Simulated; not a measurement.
# RbS3I (model structure): convergence and level of theory in optics

Aim: to see which settings the spectrum of RbS3I (model structure) depends on, and what each costs. The structure is a model built here, which may or may not match a known phase. It was built so: All K replaced by Rb and O replaced by S in the R3m structure of KIO3.

Calculated with an electronic-structure code; DFT, PBE, plane-wave PAW, default files, scalar-relativistic, independent-particle optical response without local fields.

### Step 1. Set-up

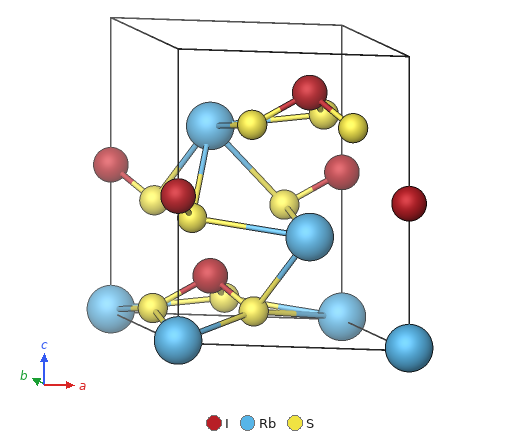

The cell as given, slightly off an axis (iodine red, rubidium blue, sulfur yellow). This picture shows the conventional cell, with its axes. Bonds to atoms that aren't drawn are left out. Some periodic images of atoms are drawn too.

### Step 2. Relaxation

Spectra hang on bond lengths, so the cell is first brought to its minimum.

This step: DFT, PBE, plane-wave PAW, default files, scalar-relativistic, relaxation.

input.yaml

```yaml
crystal:
  lattice:
    - [3.877722, 2.23880384, 3.23131267]
    - [-3.877722, 2.23880384, 3.23131267]
    - [0.0, -4.47760768, 3.23131267]
  atoms:
    - { symbol: I, position: [0.5, 0.5, 0.5] }
    - { symbol: Rb, position: [0.0093, 0.0093, 0.0093] }
    - { symbol: S, position: [0.1072, 0.5442, 0.5442] }
    - { symbol: S, position: [0.5442, 0.5442, 0.1072] }
    - { symbol: S, position: [0.5442, 0.1072, 0.5442] }
kpoints:
  mp_grid: { grid: [4, 4, 4] }
scf:
  occupations: { method: fermi_dirac, width: 0.05 }
hamiltonian:
  xc: pbe
  pseudopotentials: { kind: paw }
output:
  forces: true
  stress: true
relax:
  f_tol: 0.02
  max_steps: 50
  cell: {}
```

The run is started by

```bash
> dft run input.yaml --threads 4 --pin off --max-ram 8192MiB --backend cpu --events-out ev --progress --plain --runs-dir out
```

Numbers of over 12 decimals in the logs are rounded to 6 here.

The log of the run:

```text
Engine: dft, x86_64-unknown-linux-gnu
Pseudopotentials: kind: paw
Pseudopotential: I, paw, valence charge 17, recommended cutoff 420 eV (normal), I.paw
Pseudopotential: Rb, paw, valence charge 9, recommended cutoff 420 eV (normal), Rb.paw
Pseudopotential: S, paw, valence charge 6, recommended cutoff 420 eV (normal), S.paw
Functional definition: PBE
  parameter kappa = 0.804
[...]
cell:  # Å, volume = 171.2034 Å³
    - [3.620273, 2.090166, 3.770849]
    - [-3.620273, 2.090166, 3.770849]
    - [1.2027550452014982e-17, -4.180331, 3.770849]
  atoms:
    - { symbol: I, position: [0.482853, 0.482853, 0.482853] }
    - { symbol: Rb, position: [0.00356954, 0.00356954, 0.00356954] }
    - { symbol: S, position: [0.058938, 0.579770, 0.579770] }
    - { symbol: S, position: [0.579770, 0.579770, 0.058938] }
    - { symbol: S, position: [0.579770, 0.058938, 0.579770] }
[key lines of the parts left out:]
SCF converged after 6 iterations
Free energy (F): -13486.332562 eV
Fermi energy:    3.443747 eV
P = ⅓ Tr σ = -0.0034 GPa (-0.034 kbar)
```

Run time: 8.8 s. Hardware: 4 threads of Intel Xeon 6975P-C (Granite Rapids), shared host; peak memory 0.46 GiB.

Relaxation path:

```tsv
step	energy less that of the first step (eV)	largest force component (eV/Å)	pressure (GPa)	volume (Å³)
1	0.0000	2.6475	5.63	168.32
2	-0.6368	0.0695	-0.25	172.34
3	-0.6869	0.0466	-0.19	170.53
4	-0.7682	0.1337	0.38	164.35
5	-0.7850	0.1642	0.62	163.31
6	-0.7950	0.0255	0.13	167.22
7	-0.7960	0.0170	0.00	168.94
8*	-0.7989	0.0170	0.04	168.94
9	-0.7997	0.0137	-0.03	170.78
10	-0.7998	0.0109	0.00	171.20
11*	-0.7999	0.0109	0.00	171.20
```

Relaxation steps marked * repeat the geometry before them on a plane-wave basis chosen anew for their cell, so energy and pressure can jump there.

Forces are held to the 6 operations that the run works with; a distortion that breaks them can't arise in this run.

```tsv
cell as run	before	after	change
a (Å)	5.522	5.630	+2.0 %
b (Å)	5.522	5.630	+2.0 %
c (Å)	5.522	5.630	+2.0 %
α (°)	89.22	80.04	-10.3 %
β (°)	89.22	80.04	-10.3 %
γ (°)	89.22	80.04	-10.3 %
volume (Å³/atom)	33.66	34.24	+1.7 %
```

The atoms that moved most (Å, as changes of fractional coordinates times the final cell):

```tsv
atom	dx	dy	dz	length
S4	0.000	0.350	0.086	0.361
S3	-0.303	-0.175	0.086	0.361
S5	0.303	-0.175	0.086	0.361
I1	0.000	0.000	-0.194	0.194
Rb2	0.000	0.000	-0.065	0.065
```

Final coordinates:

```xyz
5
Lattice="3.6203 2.0902 3.7708 -3.6203 2.0902 3.7708 0.0000 -4.1803 3.7708" Properties=species:S:1:pos:R:3 pbc="T T T"
I     0.0000    0.0000    5.4623
Rb    0.0000    0.0000    0.0404
S    -1.8856   -1.0886    4.5947
S     0.0000    2.1773    4.5947
S     1.8856   -1.0886    4.5947
```

The relaxation ends with a largest force component of 0.011 eV/Å and a pressure of 0.00 GPa.

### Step 3. Spectrum

The spectrum is a sum over vertical transitions between filled and empty bands at the fixed density, so many empty bands are needed.

This step: DFT, PBE, plane-wave PAW, default files, scalar-relativistic, independent-particle optical response without local fields.

input.yaml

```yaml
crystal:
  lattice:
    - [3.6202729712, 2.0901655745, 3.7708490357]
    - [-3.6202729712, 2.0901655745, 3.7708490357]
    - [0.0, -4.1803311489, 3.7708490357]
  atoms:
    - { symbol: I, position: [0.4828534355, 0.4828534355, 0.4828534355] }
    - { symbol: Rb, position: [0.0035695413, 0.0035695413, 0.0035695413] }
    - { symbol: S, position: [0.058937576, 0.5797697236, 0.5797697236] }
    - { symbol: S, position: [0.5797697236, 0.5797697236, 0.058937576] }
    - { symbol: S, position: [0.5797697236, 0.058937576, 0.5797697236] }
kpoints:
  mp_grid: { grid: [4, 4, 4] }
scf:
  occupations: { method: fixed }
hamiltonian:
  xc: pbe
  pseudopotentials: { kind: paw }
output:
  optics:
    e_range: [0, 22]
    de: 0.05
    sigma: 0.15
    nscf_kmesh: { grid: [6, 6, 6] }
    bands: { spectra_wanted_up_to: 22 }
```

The log of the run:

```text
[...]
Crystal: 5 atoms, lattice volume = 171.203 Å³
Basis set: ecut = 420 eV, 3373 PW (Γ)
Bands: 27, of which v1, the nominal top of the filled ones, is band 22 counted from 1 (21 counted from 0)
[...]
k-points: 13 of 64 (time reversal used)
[...]
SCF 1 converged in 11 iterations: F = -13486.332702 eV  dr2 = 1.02e-12
[...]
SCF converged after 11 iterations
Free energy (F): -13486.332702 eV
[...]
Fermi energy:    3.214044 eV
[...]
(head of the table of spectra)
# eps_inf(xx yy zz) = 10.410619 10.410619 4.988100
# eps_inf_bands = all
# eps_inf_summed_bands(xx yy zz) = 10.399986 10.399986 4.976661
# eps_inf_completed(xx yy zz) = 10.410619 10.410619 4.988100
# k_sum = mesh_cells
# eps2_relative_error = 0.0012
# eps_inf_relative_error = 0.0037
# f_sum_n_eff(xx yy zz) = 37.995724 37.995724 37.700824 of n_electrons = 44.000000
# f_sum_n_eff_momentum_only(xx yy zz) = 36.675168 36.675168 36.367805
# n_bands = 101
# n_bands_set_by = photon_energy
# valid_up_to_ev = 28.703151
# evaluated_top_ev = 78.600000
# all_electron_strengths = true
# band_completion = completed
# lanczos_steps = 6
# wanted_up_to_ev = 22.000000
# change_inside_cells = 0.0001 (estimated)
```

Wall time 29 s (4 threads); peak memory 1.7 GiB.

Read-outs, printed or worked out from the files:

```
electronic dielectric constant ε∞, mean over x, y and z (by symmetry where fewer were run)                                                          : 8.603
absorption onset, first axis (α over 10⁴ cm⁻¹, or the direct gap if that lies higher)                                                               : 0.6615 eV
main peak of Im epsilon, first axis                                                                                                                 : 2.521 eV
photocurrent from vertical transitions in a film 500 nm thick on a perfect mirror (two passes), AM1.5G, no front reflection, all carriers collected : 61.57 mA/cm²
least direct gap on the mesh                                                                                                                        : 0.4342 eV
bands summed                                                                                                                                        : 101
spectra valid up to                                                                                                                                 : 28.70 eV
program's estimate of the k-sum error in Im epsilon                                                                                                 : 0.12 %
electrons in the f-sum                                                                                                                              : 38.00
```

The Im ε has structure finer than the step of the table below, so its rows give means over 2 eV, whole bins alone (the curve runs from 0 to 22 eV). Peaks (eV: height): E ∥ x or y 2.5: 10.8, 7.0: 8.50; E ∥ z 2.5: 3.38, 6.0: 3.69, 7.2: 7.20, 9.7: 3.10.

Table of Im ε by photon energy; means over each step:

```tsv
photon energy (eV)	E ∥ x or y	E ∥ z
2	8.22	2.23
4	3.27	1.10
6	3.87	3.00
8	4.71	4.03
10	1.69	2.54
12	1.20	2.17
14	0.704	1.27
16	0.880	0.900
18	0.987	0.981
20	0.478	0.536
```

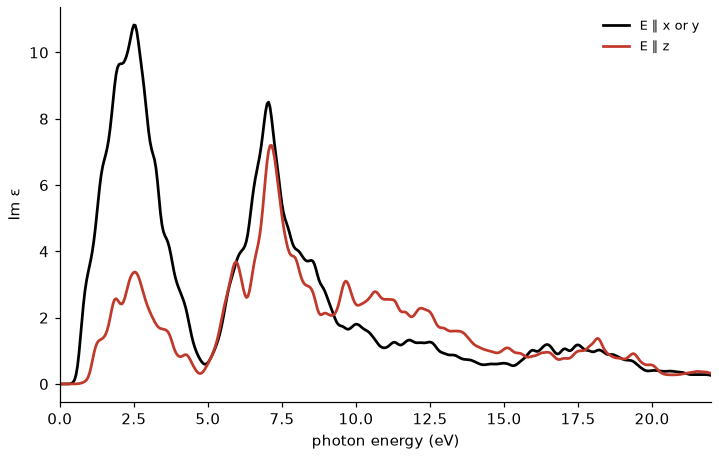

Im ε against photon energy.

### Step 4. Sum at the mesh points, 6×6×6

Without k·p interpolation the sum runs over the mesh points alone, as most programs do it; it is cheaper and noisier.

input.yaml: that of step 3 with these lines changed.

```diff
@@ -24,2 +24,3 @@
     nscf_kmesh: { grid: [6, 6, 6] }
+    kdotp_interpolation: "off"
     bands: { spectra_wanted_up_to: 22 }
```

The log of the run:

```text
[...]
Crystal: 5 atoms, lattice volume = 171.203 Å³
Basis set: ecut = 420 eV, 3373 PW (Γ)
Bands: 27, of which v1, the nominal top of the filled ones, is band 22 counted from 1 (21 counted from 0)
[...]
k-points: 13 of 64 (time reversal used)
[...]
SCF 1 converged in 11 iterations: F = -13486.332702 eV  dr2 = 1.02e-12
[...]
SCF converged after 11 iterations
Free energy (F): -13486.332702 eV
[...]
Fermi energy:    3.214044 eV
[...]
(head of the table of spectra)
# eps_inf(xx yy zz) = 10.806949 10.806949 5.038345
# eps_inf_bands = all
# eps_inf_summed_bands(xx yy zz) = 10.796316 10.796316 5.026905
# eps_inf_completed(xx yy zz) = 10.806949 10.806949 5.038345
# k_sum = mesh_points (output.optics.kdotp_interpolation: off)
# eps_inf_relative_error = 0.0497
# f_sum_n_eff(xx yy zz) = 38.012941 38.012941 37.706504 of n_electrons = 44.000000
# f_sum_n_eff_momentum_only(xx yy zz) = 36.707059 36.707059 36.377025
# n_bands = 101
# n_bands_set_by = photon_energy
# valid_up_to_ev = 28.703151
# evaluated_top_ev = 78.200000
# all_electron_strengths = true
# band_completion = completed
# lanczos_steps = 6
# wanted_up_to_ev = 22.000000
```

The job ended after 12 s (4 threads; peak memory 0.84 GiB; 46 s of CPU time).

This step gave:

- electronic dielectric constant ε∞, mean over x, y and z (by symmetry where fewer were run): 8.884
- electrons in the f-sum: 38.01

The sum runs over mesh points 0.19 Å⁻¹ apart with no interpolation, so peaks are partly noise of the mesh and static values carry its error.

The Im ε, E ∥ x or y has structure finer than the step of the table below, so its rows give means over 1 eV, whole bins alone (the curve runs from 0 to 22 eV). Peaks (eV: height): base run 2.5: 10.8, 7.0: 8.50; sum at the mesh points, 6×6×6 1.3: 8.03, 1.8: 10.3, 2.4: 10.9, 6.9: 8.56.

The runs together, line E ∥ x or y. Table of Im ε, E ∥ x or y by photon energy; means over each step:

```tsv
photon energy (eV)	base run	sum at the mesh points, 6×6×6
1	3.50	3.94
2	9.11	9.16
3	7.88	7.79
4	3.02	3.02
5	0.972	0.960
6	3.67	3.64
7	7.10	7.12
8	4.21	4.22
9	2.66	2.65
10	1.69	1.71
11	1.22	1.21
12	1.26	1.27
13	0.972	0.963
14	0.671	0.665
15	0.599	0.608
16	0.961	0.960
17	1.04	1.03
18	1.01	1.02
19	0.771	0.774
20	0.420	0.421
21	0.339	0.335
```

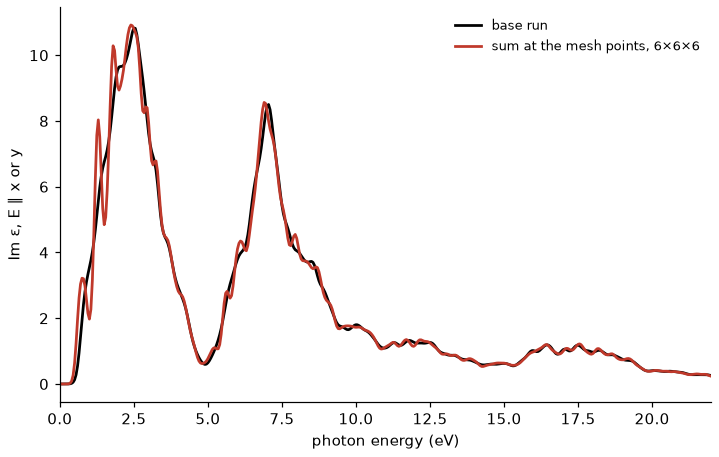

Im ε, E ∥ x or y against photon energy.

ε∞ goes from 8.60 to 8.88 and the least direct gap stays at 0.434 eV, in 43 % of the base run's time.

### Step 5. Norm-conserving files

The geometry of step 3 again, with the potentials and the cutoff changed.

Another family of potentials for the same physics.

This step: DFT, PBE, plane waves, norm-conserving files, scalar-relativistic, independent-particle optical response without local fields.

input.yaml: that of step 4 with these lines changed.

```diff
@@ -17,3 +17,3 @@
   xc: pbe
-  pseudopotentials: { kind: paw }
+  pseudopotentials: { kind: nc }
 output:
@@ -24,3 +24,2 @@
     nscf_kmesh: { grid: [6, 6, 6] }
-    kdotp_interpolation: "off"
     bands: { spectra_wanted_up_to: 22 }
```

The cutoff isn't typed and follows the default for these files.

The log of the run:

```text
[...]
Crystal: 5 atoms, lattice volume = 171.203 Å³
Basis set: ecut = 952.398519 eV, 11479 PW (Γ)
Bands: 22, of which v1, the nominal top of the filled ones, is band 17 counted from 1 (16 counted from 0)
[...]
k-points: 13 of 64 (time reversal used)
[...]
SCF 1 converged in 8 iterations: F = -1984.672897 eV  dr2 = 6.13e-8
[...]
SCF converged after 8 iterations
Free energy (F): -1984.672897 eV
[...]
Fermi energy:    2.771729 eV
[...]
(head of the table of spectra)
# eps_inf(xx yy zz) = 10.532479 10.532479 5.004282
# eps_inf_bands = all
# eps_inf_summed_bands(xx yy zz) = 10.526995 10.526995 4.998313
# eps_inf_completed(xx yy zz) = 10.532479 10.532479 5.004282
# k_sum = mesh_cells
# eps2_relative_error = 0.0012
# eps_inf_relative_error = 0.0037
# f_sum_n_eff(xx yy zz) = 30.880705 30.880705 30.641340 of n_electrons = 34.000000
# f_sum_n_eff_momentum_only(xx yy zz) = 33.913234 33.913234 33.877183
# n_bands = 94
# n_bands_set_by = photon_energy
# valid_up_to_ev = 28.134205
# evaluated_top_ev = 56.050000
# band_completion = completed
# lanczos_steps = 9
# wanted_up_to_ev = 22.000000
# change_inside_cells = 0.0001 (estimated)
```

Elapsed: 53 s, on 4 threads; peak memory 2.5 GiB; 3.5 min of CPU time.

Read-outs, printed or worked out from the files:

```
electronic dielectric constant ε∞, mean over x, y and z (by symmetry where fewer were run)                                                          : 8.690
absorption onset, first axis (α over 10⁴ cm⁻¹, or the direct gap if that lies higher)                                                               : 0.6489 eV
main peak of Im epsilon, first axis                                                                                                                 : 2.506 eV
photocurrent from vertical transitions in a film 500 nm thick on a perfect mirror (two passes), AM1.5G, no front reflection, all carriers collected : 62.01 mA/cm²
least direct gap on the mesh                                                                                                                        : 0.4189 eV
bands summed                                                                                                                                        : 94
spectra valid up to                                                                                                                                 : 28.13 eV
electrons in the f-sum                                                                                                                              : 30.88
```

The runs together, line E ∥ x or y. Table of Im ε, E ∥ x or y by photon energy; read off at these points:

```tsv
photon energy (eV)	base run	norm-conserving files
0.0	0	0
1.0	3.54	3.67
2.0	9.64	9.72
2.5	10.8	10.8
3.0	7.62	7.59
4.0	2.93	2.92
5.0	0.643	0.631
6.0	3.79	3.79
7.0	8.45	8.45
8.0	4.05	4.07
9.0	2.68	2.70
10.0	1.80	1.81
11.0	1.10	1.10
12.0	1.25	1.28
13.0	0.917	0.942
14.0	0.677	0.697
15.0	0.626	0.640
16.0	1.01	1.03
17.0	1.05	1.06
18.0	0.969	0.990
19.0	0.752	0.774
20.0	0.406	0.417
21.0	0.352	0.363
22.0	0.257	0.266
```

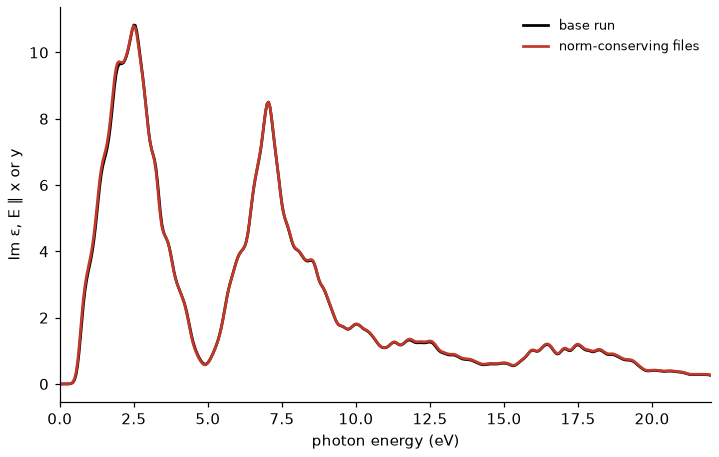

Im ε, E ∥ x or y against photon energy.

ε∞ goes from 8.60 to 8.69, the least direct gap goes from 0.434 to 0.419 eV, the onset goes from 0.661 to 0.649 eV and the main peak goes from 2.52 to 2.51 eV, at 1.8 times the base run's time.

### Step 6. All-electron LAPW

The same functional with all electrons and no frozen core.

This step: DFT, PBE, all-electron LAPW, scalar-relativistic, independent-particle optical response without local fields.

input.yaml: that of step 5 with these lines changed.

```diff
@@ -17,3 +17,3 @@
   xc: pbe
-  pseudopotentials: { kind: nc }
+  pseudopotentials: { kind: all_electron, lapw: {} }
 output:
```

The log of the run:

```text
[...]
Crystal: 5 atoms, lattice volume = 171.203 Å³
Basis set: ecut = 339.828987 eV, 2435 PW (Γ), exchange–correlation at level 2
Bands: 57, of which v1, the nominal top of the filled ones, is band 47 counted from 1 (46 counted from 0)
[...]
k-points: 13 of 64 (time reversal used)
[...]
SCF 1 converged in 13 iterations: F = -307352.415442 eV  dr2 = 8.30e-12
[...]
SCF converged after 13 iterations
Free energy (F): -307352.415442 eV
[...]
Fermi energy:    4.205135 eV
[...]
(head of the table of spectra)
# eps_inf(xx yy zz) = 10.754701 10.754701 5.021935
# eps_inf_bands = summed_not_served
# eps_inf_summed_bands(xx yy zz) = 10.754701 10.754701 5.021935
# eps_inf_relative_error = 0.0492
# f_sum_n_eff(xx yy zz) = 42.674045 42.674045 42.378846 of n_electrons = 94.000000
# n_bands = 136
# n_bands_set_by = photon_energy
# valid_up_to_ev = 31.529864
# evaluated_top_ev = 325.400000
```

Elapsed: 52 s, on 4 threads; peak memory 1.4 GiB.

This step gave:

```
electronic dielectric constant ε∞, mean over x, y and z (by symmetry where fewer were run) : 8.844
least direct gap on the mesh                                                               : 0.4368 eV
bands summed                                                                               : 136
spectra valid up to                                                                        : 31.53 eV
electrons in the f-sum                                                                     : 42.67
```

The sum runs over mesh points 0.19 Å⁻¹ apart with no interpolation, so peaks are partly noise of the mesh and static values carry its error.

The Im ε, E ∥ x or y has structure finer than the step of the table below, so its rows give means over 1 eV, whole bins alone (the curve runs from 0 to 22 eV). Peaks (eV: height): base run 2.5: 10.8, 7.0: 8.50; all-electron LAPW 1.3: 7.99, 1.8: 10.2, 2.4: 10.9, 6.9: 8.58.

The runs together, line E ∥ x or y. Im ε, E ∥ x or y against photon energy; means over each step:

```tsv
photon energy (eV)	base run	all-electron LAPW
1	3.50	3.90
2	9.11	9.11
3	7.88	7.79
4	3.02	3.03
5	0.972	0.960
6	3.67	3.64
7	7.10	7.13
8	4.21	4.23
9	2.66	2.66
10	1.69	1.71
11	1.22	1.21
12	1.26	1.27
13	0.972	0.963
14	0.671	0.665
15	0.599	0.608
16	0.961	0.960
17	1.04	1.03
18	1.01	1.02
19	0.771	0.774
20	0.420	0.421
21	0.339	0.335
```

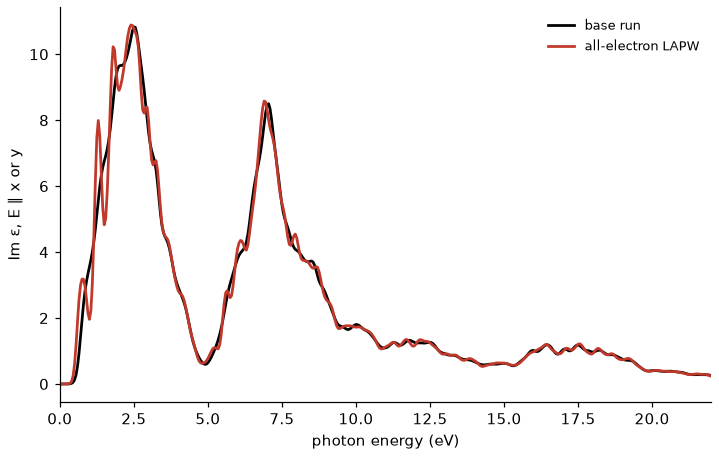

Im ε, E ∥ x or y against photon energy.

ε∞ goes from 8.60 to 8.84 and the least direct gap goes from 0.434 to 0.437 eV, at 1.8 times the base run's time. This run lacks the estimate for the higher bands; the summed bands alone gave 8.59 in the other. Part of this change is the error of a sum at mesh points without interpolation, not the method.

### Step 7. The ladder

Times are for 4 threads of Intel Xeon 6975P-C (Granite Rapids), shared host. The runs compared:

```tsv
no.	run	electronic dielectric constant ε∞, mean over x, y and z (by symmetry where fewer were run)	least direct gap on the mesh (eV)	time	memory (GiB)
1	spectrum	8.603	0.4342	29 s	1.7
2	sum at the mesh points, 6×6×6 (k not converged)	8.884	0.4342	12 s	0.84
3	norm-conserving files	8.690	0.4189	53 s	2.5
4	all-electron LAPW (k not converged)	8.844	0.4368	52 s	1.4
```

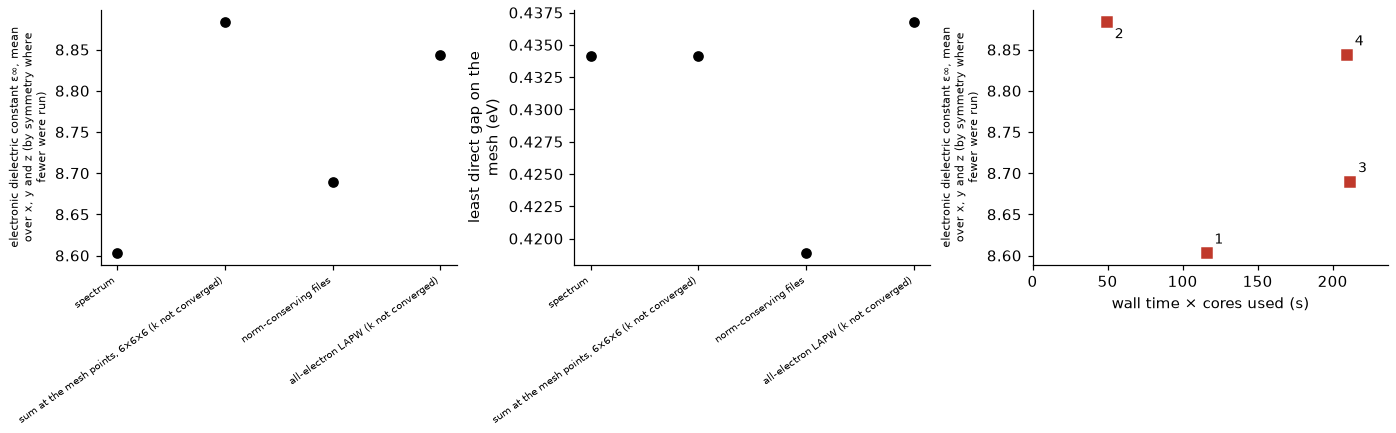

The series as plots; the last panel sets the first result against cost, with the runs numbered as in the table.

### Step 8. Summary of results

- electronic dielectric constant ε∞, mean over x, y and z (by symmetry where fewer were run) (independent particles): 8.60
- absorption onset, first axis (α over 10⁴ cm⁻¹, or the direct gap if that lies higher): 0.661 eV
- main peak of Im epsilon, first axis: 2.52 eV
- photocurrent from vertical transitions in a film 500 nm thick on a perfect mirror (two passes), AM1.5G, no front reflection, all carriers collected: 61.6 mA/cm²

ε∞ moves most in “sum at the mesh points, 6×6×6” (+3 %), “all-electron LAPW” (+3 %, partly through the sum over k) and “norm-conserving files” (+1 %). The absorption coefficient passes 10⁴ cm⁻¹ at 0.66 eV, in the infrared, so it absorbs across the visible. Across the runs of step 7 the electronic dielectric constant ε∞, mean over x, y and z (by symmetry where fewer were run) runs from 8.60 (spectrum) to 8.88 (sum at the mesh points, 6×6×6 (k not converged)), while the wall time spans a factor of 4.3. Excitons and phonon-assisted transitions are missing, and so are local fields; PBE gaps are as a rule too small, which pulls the onset down and ε∞ up. In the base run ε includes the program's bounded estimate of what the bands above those summed add. Spin-orbit coupling is left out although heavy atoms are present.

[Logs are printed without paths, hosts, clocks, repeated set-up lines and the standing remarks that a program may print on its own settings, such as how far it seeks lower states.]

[Hosts, paths, dates, database ids (printed as entryN), source tags and the programs' standing remarks are cut or masked in the printed files.]
